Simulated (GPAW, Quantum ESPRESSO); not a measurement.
# Core-hole calculation of the Zn K edge in ZnO (zincite, P6_3mc), part 2 of 3

Aim: the Zn K edge of ZnO (zincite, P6_3mc) by two routes, a Lanczos recursion (XSpectra) and a sum over empty bands (GPAW), to see which features are robust.

Quantum ESPRESSO 7.5 and GPAW 26.7.0; core-hole supercells, plane-wave PAW PBE.

So far. Step 9 (Supercell with XCH, Zn atom 1 (Quantum ESPRESSO)): The time allowed ran out, so this step gives no result. Step 10 (The field without a hole (GPAW)): The mesh shows a gap of 0.77 eV, so the hole is first treated in a charged cell, without the excited electron.

### Step 11. Spectrum without a core hole, Zn atom 1 (GPAW)

Without a hole the spectrum is the empty density of states of the right symmetry on the absorber, weighted by matrix elements. It needs only the small cell and serves as the baseline. The data set with a hole of occupation 0 only carries the core orbital.

Contents of xas.py:

```python
import numpy as np
from ase import Atoms
from ase.parallel import parprint, paropen
from gpaw import GPAW, PW, FermiDirac, Mixer, MixerDif, setup_paths
from gpaw.test import gen
setup_paths.insert(0, '.')
gen('Zn', name='nch1s', xcname='PBE', corehole=(1, 0, 0), write_xml=True)
from gpaw.mpi import world
world.barrier()

atoms = Atoms('Zn2O2',
    cell=[[3.249308, 0, 0],
     [-1.624654, 2.81398327, 0],
     [0, 0, 5.205709]],
    scaled_positions=[[0.66666667, 0.33333333, 0],
     [0.33333333, 0.66666667, 0.5],
     [0.33333333, 0.66666667, 0.87901],
     [0.66666667, 0.33333333, 0.37901]],
    pbc=True)
atoms.calc = calc = GPAW(legacy_gpaw=True, mode=PW(500, force_complex_dtype=True), xc='PBE', setups={0: 'nch1s'},
    kpts={'size': (9, 9, 5), 'gamma': True}, occupations=FermiDirac(0.02),
    charge=0, mixer=Mixer(0.1, 5, 50), maxiter=150,
    convergence={'density': 0.0001, 'eigenstates': 1e-6}, txt='scf.txt')
energy = atoms.get_potential_energy() + calc.get_reference_energy()
ef = calc.get_fermi_level()
out = dict(energy=energy, fermi=ef, forces=atoms.get_forces().tolist())
parprint(f'all-electron energy {energy:.4f} eV, Fermi level {ef:.4f} eV')
ev = np.array([[calc.get_eigenvalues(k, s) for k in range(len(calc.get_ibz_k_points()))] for s in range(calc.get_number_of_spins())])
out['homo'], out['lumo'], out['counts'] = ev[ev < ef].max(), ev[ev > ef].min(), sorted(set((ev < ef).sum((0, 2)).tolist()))
out['filled'] = (ev[:, 0] < ef).sum(1).tolist()

from ase.units import Ha
from gpaw.xas import dipole_matrix_elements
nb = int(calc.get_number_of_electrons() / 2) + 32
top = nb
nscf = calc.fixed_density(kpts={'size': (7, 7, 4), 'gamma': True},
    convergence={'eigenstates': 1.0}, txt='nscf.txt')
nscf.diagonalize_full_hamiltonian(nbands=nb)
cell = atoms.cell.array
ops = [cell.T @ U.T @ np.linalg.inv(cell.T) for U in nscf.wfs.kd.symmetry.op_scc]
filled = [18]  # bands filled in the ground state, by spin
E = np.arange(-25, 34, 0.1)
fwhm = np.interp(E, [4, 25], [1.67, 3.5])
Y, X, zero, highest = 0, 0, 1e9, 1e9
for spin in range(nscf.get_number_of_spins()):
    wfs = nscf.wfs
    mine = wfs.bd.get_slice()  # this rank's bands
    A = dipole_matrix_elements(wfs.setups[0])
    eps = np.zeros((wfs.kd.nibzkpts, nb))
    d = np.zeros((3, A.shape[1], wfs.kd.nibzkpts, nb), complex)
    for kpt in wfs.kpt_u:
        if kpt.s == spin and 0 in kpt.P_ani:
            eps[kpt.k, mine] = kpt.eps_n * Ha
            d[:, :, kpt.k, mine] = (kpt.weight * wfs.nspins / 2) ** 0.5 * np.inner(A, kpt.P_ani[0])
    world.sum(eps)
    world.sum(d)
    T = np.einsum('amkn,bmkn->abkn', d, d.conj()).real
    T = sum(np.einsum('ai,ijkn,bj->abkn', R, T, R) for R in ops) / len(ops)
    empty = np.ones_like(eps, bool) & (np.arange(nb) >= filled[spin])
    zero, highest = min(zero, eps[empty].min()), min(highest, eps[:, top - 1].min())
    lines = [(eps, T, empty)] if spin == 0 else lines + [(eps, T, empty)]
for eps, T, empty in lines:
    f = np.einsum('aakn->akn', T).reshape(3, -1)
    x = eps.ravel() - zero
    w = np.interp(x, E, fwhm) / 2.35482
    g = np.exp(-0.5 * ((E[:, None] - x) / w) ** 2) / (w * (2 * np.pi) ** 0.5)
    Y = Y + (f * empty.ravel()) @ g.T
    X = X + (f * ~empty.ravel()) @ g.T
out.update(E=E.round(2).tolist(), xas=Y.tolist(), xes=X.tolist(), zero=zero, valid=highest - zero, nk=len(eps), nb=nb)
for i in range(0, len(E), 10):
    parprint(f'{E[i]:7.2f}', *(f'{v:10.3e}' for v in Y[:, i]))
import json
with paropen('out.json', 'w') as f:
    json.dump(out, f)
```

Command:

```
> OMP_NUM_THREADS=1 mpirun -n 4 gpaw python xas.py
```

The Zn K spectrum, Zn atom 1, no core hole (energy from the lowest empty level; intensity scaled to a mean of 1 over the first 20 eV; polarised curves are means over the symmetry-equivalent atoms):

```csv
E (eV),isotropic,ε ⊥ c,ε ∥ c
-2.0,0.00,0.00,0.00
-0.5,0.00,0.00,0.00
1.0,0.01,0.01,0.01
2.5,0.06,0.06,0.05
4.0,0.23,0.24,0.22
5.5,0.43,0.46,0.38
7.0,0.60,0.60,0.60
8.5,0.82,0.64,1.19
10.0,1.32,1.08,1.80
11.5,2.10,2.35,1.60
13.0,2.52,3.08,1.41
14.5,1.92,1.84,2.07
16.0,1.24,1.04,1.64
17.5,0.89,0.81,1.05
19.0,0.94,0.85,1.11
20.5,1.24,1.10,1.52
22.0,1.42,1.33,1.61
23.5,1.38,1.43,1.27
25.0,1.35,1.51,1.04
26.5,1.30,1.43,1.03
28.0,1.23,1.24,1.21
29.5,1.22,1.17,1.32
31.0,1.12,1.11,1.15
```

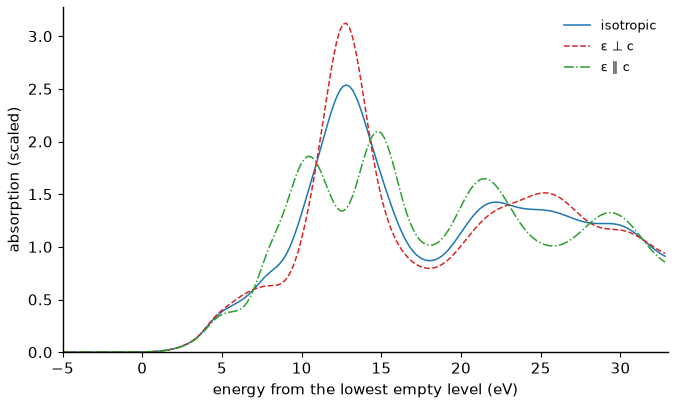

The Zn K edge, Zn atom 1, no core hole: main maxima at 12.8 and 22.2 eV.

Main maxima below 30 eV (height): 12.8 eV (2.54) and 22.2 eV (1.42). 

The same matrix elements for filled bands give the Zn K emission of Zn atom 1 (ground-state approximation; energy from the lowest empty level, largest value 1):

```csv
E (eV),emission
-24.0,0.00
-22.5,0.00
-21.0,0.00
-19.5,0.04
-18.0,0.21
-16.5,0.02
-15.0,0.00
-13.5,0.00
-12.0,0.00
-10.5,0.00
-9.0,0.00
-7.5,0.11
-6.0,0.45
-4.5,0.29
-3.0,0.84
-1.5,0.74
0.0,0.05
1.5,0.00
3.0,0.00
```

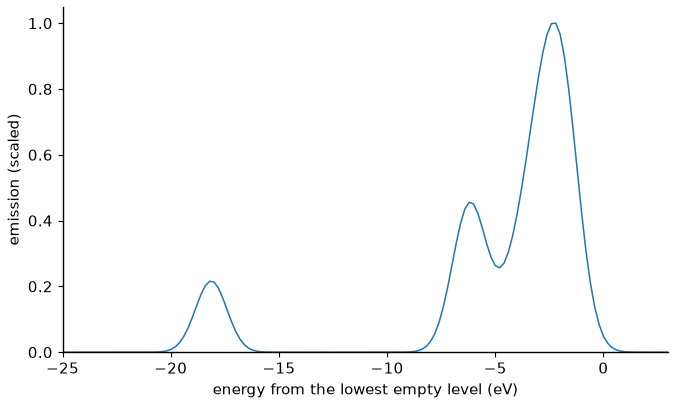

X-ray emission from the filled bands.

Emission maxima: -18.2 eV (0.22), -6.2 eV (0.46) and -2.2 eV (1.00).

### Step 12. Reference energy of the supercell (GPAW)

Total energies of two programs can't be mixed, so the cell and mesh of GPAW's hole run get a reference energy of their own.

Contents of scf.py:

```python
import numpy as np
from ase import Atoms
from ase.parallel import parprint, paropen
from gpaw import GPAW, PW, FermiDirac, Mixer, MixerDif, setup_paths
from gpaw.test import gen
setup_paths.insert(0, '.')
gen('Zn', name='nch1s', xcname='PBE', corehole=(1, 0, 0), write_xml=True)
from gpaw.mpi import world
world.barrier()

atoms = Atoms('Zn16O16',
    cell=[[-4.873962, 2.81398327, 5.205709],
     [4.873962, -2.81398327, 5.205709],
     [3.249308, 5.62796655, 5.205709]],
    scaled_positions=[[0.79166667, 0.95833333, 0.25],
     [0.29166667, 0.45833333, 0.25],
     [0.41666667, 0.08333333, 0.5],
     [0.91666667, 0.58333333, 0.5],
     [0.04166667, 0.20833333, 0.75],
     [0.54166667, 0.70833333, 0.75],
     [0.66666667, 0.33333333, 0],
     [0.16666667, 0.83333333, 0],
     [0.20833333, 0.04166667, 0.25],
     [0.70833333, 0.54166667, 0.25],
     [0.83333333, 0.16666667, 0.5],
     [0.33333333, 0.66666667, 0.5],
     [0.45833333, 0.29166667, 0.75],
     [0.95833333, 0.79166667, 0.75],
     [0.08333333, 0.41666667, 0],
     [0.58333333, 0.91666667, 0],
     [0.39783833, 0.23117167, 0.25],
     [0.89783833, 0.73117167, 0.25],
     [0.02283833, 0.35617167, 0.5],
     [0.52283833, 0.85617167, 0.5],
     [0.64783833, 0.48117167, 0.75],
     [0.14783833, 0.98117167, 0.75],
     [0.27283833, 0.60617167, 0],
     [0.77283833, 0.10617167, 0],
     [0.98117167, 0.14783833, 0.25],
     [0.48117167, 0.64783833, 0.25],
     [0.60617167, 0.27283833, 0.5],
     [0.10617167, 0.77283833, 0.5],
     [0.23117167, 0.39783833, 0.75],
     [0.73117167, 0.89783833, 0.75],
     [0.85617167, 0.52283833, 0],
     [0.35617167, 0.02283833, 0]],
    pbc=True)
atoms.calc = calc = GPAW(legacy_gpaw=True, mode=PW(500, force_complex_dtype=True), xc='PBE', setups={0: 'nch1s'},
    kpts={'size': (3, 3, 3), 'gamma': True}, occupations=FermiDirac(0.02),
    charge=0, mixer=Mixer(0.1, 5, 50), maxiter=150,
    convergence={'density': 0.0001, 'eigenstates': 1e-6}, txt='scf.txt')
energy = atoms.get_potential_energy() + calc.get_reference_energy()
ef = calc.get_fermi_level()
out = dict(energy=energy, fermi=ef, forces=atoms.get_forces().tolist())
parprint(f'all-electron energy {energy:.4f} eV, Fermi level {ef:.4f} eV')
ev = np.array([[calc.get_eigenvalues(k, s) for k in range(len(calc.get_ibz_k_points()))] for s in range(calc.get_number_of_spins())])
out['homo'], out['lumo'], out['counts'] = ev[ev < ef].max(), ev[ev > ef].min(), sorted(set((ev < ef).sum((0, 2)).tolist()))
out['filled'] = (ev[:, 0] < ef).sum(1).tolist()
import json
with paropen('out.json', 'w') as f:
    json.dump(out, f)
```

Command:

```
> OMP_NUM_THREADS=1 mpirun -n 4 gpaw python scf.py
```

Reference energy: -814575.848 eV with the cores included.

### Step 13. Spectrum with FCH, Zn atom 1 (GPAW)

The holes are 7.7 Å apart. The excited electron is left out and a uniform background balances the charge. After the field has converged, empty bands are computed with the density fixed and the dipole matrix elements are summed.

xas.py, as its differences from that of step 11:

```diff
@@ -6,3 +6,3 @@
 setup_paths.insert(0, '.')
-gen('Zn', name='nch1s', xcname='PBE', corehole=(1, 0, 0), write_xml=True)
+gen('Zn', name='fch1s', xcname='PBE', corehole=(1, 0, 1), write_xml=True)
 from gpaw.mpi import world
@@ -10,13 +10,41 @@
 
-atoms = Atoms('Zn2O2',
-    cell=[[3.249308, 0, 0],
-     [-1.624654, 2.81398327, 0],
-     [0, 0, 5.205709]],
-    scaled_positions=[[0.66666667, 0.33333333, 0],
+atoms = Atoms('Zn16O16',
+    cell=[[-4.873962, 2.81398327, 5.205709],
+     [4.873962, -2.81398327, 5.205709],
+     [3.249308, 5.62796655, 5.205709]],
+    scaled_positions=[[0.79166667, 0.95833333, 0.25],
+     [0.29166667, 0.45833333, 0.25],
+     [0.41666667, 0.08333333, 0.5],
+     [0.91666667, 0.58333333, 0.5],
+     [0.04166667, 0.20833333, 0.75],
+     [0.54166667, 0.70833333, 0.75],
+     [0.66666667, 0.33333333, 0],
+     [0.16666667, 0.83333333, 0],
+     [0.20833333, 0.04166667, 0.25],
+     [0.70833333, 0.54166667, 0.25],
+     [0.83333333, 0.16666667, 0.5],
      [0.33333333, 0.66666667, 0.5],
-     [0.33333333, 0.66666667, 0.87901],
-     [0.66666667, 0.33333333, 0.37901]],
+     [0.45833333, 0.29166667, 0.75],
+     [0.95833333, 0.79166667, 0.75],
+     [0.08333333, 0.41666667, 0],
+     [0.58333333, 0.91666667, 0],
+     [0.39783833, 0.23117167, 0.25],
+     [0.89783833, 0.73117167, 0.25],
+     [0.02283833, 0.35617167, 0.5],
+     [0.52283833, 0.85617167, 0.5],
+     [0.64783833, 0.48117167, 0.75],
+     [0.14783833, 0.98117167, 0.75],
+     [0.27283833, 0.60617167, 0],
+     [0.77283833, 0.10617167, 0],
+     [0.98117167, 0.14783833, 0.25],
+     [0.48117167, 0.64783833, 0.25],
+     [0.60617167, 0.27283833, 0.5],
+     [0.10617167, 0.77283833, 0.5],
+     [0.23117167, 0.39783833, 0.75],
+     [0.73117167, 0.89783833, 0.75],
+     [0.85617167, 0.52283833, 0],
+     [0.35617167, 0.02283833, 0]],
     pbc=True)
-atoms.calc = calc = GPAW(legacy_gpaw=True, mode=PW(500, force_complex_dtype=True), xc='PBE', setups={0: 'nch1s'},
-    kpts={'size': (9, 9, 5), 'gamma': True}, occupations=FermiDirac(0.02),
+atoms.calc = calc = GPAW(legacy_gpaw=True, mode=PW(500, force_complex_dtype=True), xc='PBE', setups={0: 'fch1s'},
+    kpts={'size': (3, 3, 3), 'gamma': True}, occupations=FermiDirac(0.02),
     charge=0, mixer=Mixer(0.1, 5, 50), maxiter=150,
@@ -33,11 +61,10 @@
 from gpaw.xas import dipole_matrix_elements
-nb = int(calc.get_number_of_electrons() / 2) + 32
-top = nb
-nscf = calc.fixed_density(kpts={'size': (7, 7, 4), 'gamma': True},
-    convergence={'eigenstates': 1.0}, txt='nscf.txt')
-nscf.diagonalize_full_hamiltonian(nbands=nb)
+nb = int(calc.get_number_of_electrons() / 2) + 229
+top, nb = nb, nb + 8 + nb // 12
+nscf = calc.fixed_density(kpts={'size': (3, 3, 3), 'gamma': True}, nbands=nb,
+    convergence={'bands': top, 'eigenstates': 5e-3}, maxiter=60, txt='nscf.txt')
 cell = atoms.cell.array
 ops = [cell.T @ U.T @ np.linalg.inv(cell.T) for U in nscf.wfs.kd.symmetry.op_scc]
-filled = [18]  # bands filled in the ground state, by spin
-E = np.arange(-25, 34, 0.1)
+filled = [144]  # bands filled in the ground state, by spin
+E = np.arange(-6, 34, 0.1)
 fwhm = np.interp(E, [4, 25], [1.67, 3.5])
```

Command:

```
> OMP_NUM_THREADS=1 mpirun -n 4 gpaw python xas.py
```

The Zn K spectrum, Zn atom 1, full core hole (charged cell) (energy from the lowest empty level; intensity scaled to a mean of 1 over the first 20 eV; polarised curves are means over the symmetry-equivalent atoms):

```csv
E (eV),isotropic,ε ⊥ c,ε ∥ c
-2.0,0.00,0.00,0.00
-0.5,0.00,0.00,0.00
1.0,0.01,0.01,0.01
2.5,0.11,0.11,0.10
4.0,0.63,0.64,0.59
5.5,1.15,1.16,1.13
7.0,1.33,1.16,1.67
8.5,1.47,1.25,1.91
10.0,2.02,2.27,1.51
11.5,1.94,2.42,0.97
13.0,1.31,1.31,1.32
14.5,0.94,0.65,1.53
16.0,0.66,0.54,0.88
17.5,0.65,0.60,0.77
19.0,0.88,0.82,0.99
20.5,1.12,1.09,1.19
22.0,1.14,1.18,1.05
23.5,1.00,1.10,0.79
25.0,0.88,0.97,0.70
26.5,0.78,0.79,0.75
28.0,0.76,0.72,0.85
29.5,0.78,0.75,0.84
31.0,0.73,0.76,0.68
```

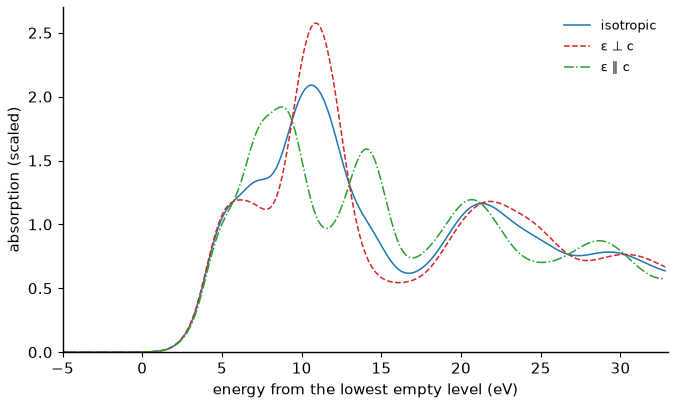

The Zn K edge, Zn atom 1, full core hole (charged cell): main maxima at 10.6 and 21.2 eV.

Main maxima below 30 eV (height): 10.6 eV (2.09) and 21.2 eV (1.16). 

The hole costs E(hole) − E(ground) = 9685.35 eV, and the lowest empty level of the hole cell on the spectrum's mesh lies at 4.63 eV, which puts the zero at 9689.98 eV. One term is added: -30.96 eV, since the hole is spin-paired here and a spin-polarised one costs that much less in the free atom (computed apart). The photon energy is then 9659.02 eV. The tabulated edge of the element is 9659 eV. The functional and the charged cell's background leave an error of a few eV in such absolute values.

### Step 14. Excitation energy, Zn atom 1 (GPAW)

With the excited electron kept in the cell the system stays neutral, and the energy difference is an excitation energy by itself. In a small cell that electron takes up a good share of the lowest empty band, or all of one, which shifts the value from the true onset.

Changed against the first core-hole run: core hole to XCH, with the smearing that suits a partly filled band.

scf.py, as its differences from that of step 12:

```diff
@@ -6,3 +6,3 @@
 setup_paths.insert(0, '.')
-gen('Zn', name='nch1s', xcname='PBE', corehole=(1, 0, 0), write_xml=True)
+gen('Zn', name='fch1s', xcname='PBE', corehole=(1, 0, 1), write_xml=True)
 from gpaw.mpi import world
@@ -47,5 +47,5 @@
     pbc=True)
-atoms.calc = calc = GPAW(legacy_gpaw=True, mode=PW(500, force_complex_dtype=True), xc='PBE', setups={0: 'nch1s'},
-    kpts={'size': (3, 3, 3), 'gamma': True}, occupations=FermiDirac(0.02),
-    charge=0, mixer=Mixer(0.1, 5, 50), maxiter=150,
+atoms.calc = calc = GPAW(legacy_gpaw=True, mode=PW(500, force_complex_dtype=True), xc='PBE', setups={0: 'fch1s'},
+    kpts={'size': (3, 3, 3), 'gamma': True}, occupations=FermiDirac(0.04),
+    charge=-1, mixer=Mixer(0.1, 5, 50), maxiter=150,
     convergence={'density': 0.0001, 'eigenstates': 1e-6}, txt='scf.txt')
```

Command:

```
> OMP_NUM_THREADS=1 mpirun -n 4 gpaw python scf.py
```

The total-energy difference is 9691.14 eV. With the free-atom term of -30.96 eV for this edge, the photon energy is 9660.18 eV.

(Continued in part 3 of 3.)

[Logs are printed without paths, hosts, clocks, repeated set-up lines and the standing remarks that a program may print on its own settings, such as how far it seeks lower states.]

[Hosts, paths, dates, database ids (printed as entryN), source tags and the programs' standing remarks are cut or masked in the printed files.]

[Lists of maxima count a maximum above −3 eV only where it reaches 4 % of the highest in the window and stands out from its surroundings by 2 % of it (1.5 % where it reaches 55 %); shoulders and weaker maxima are passed over, and of the rest the first, up to two pre-edge ones and the few strongest are named.]
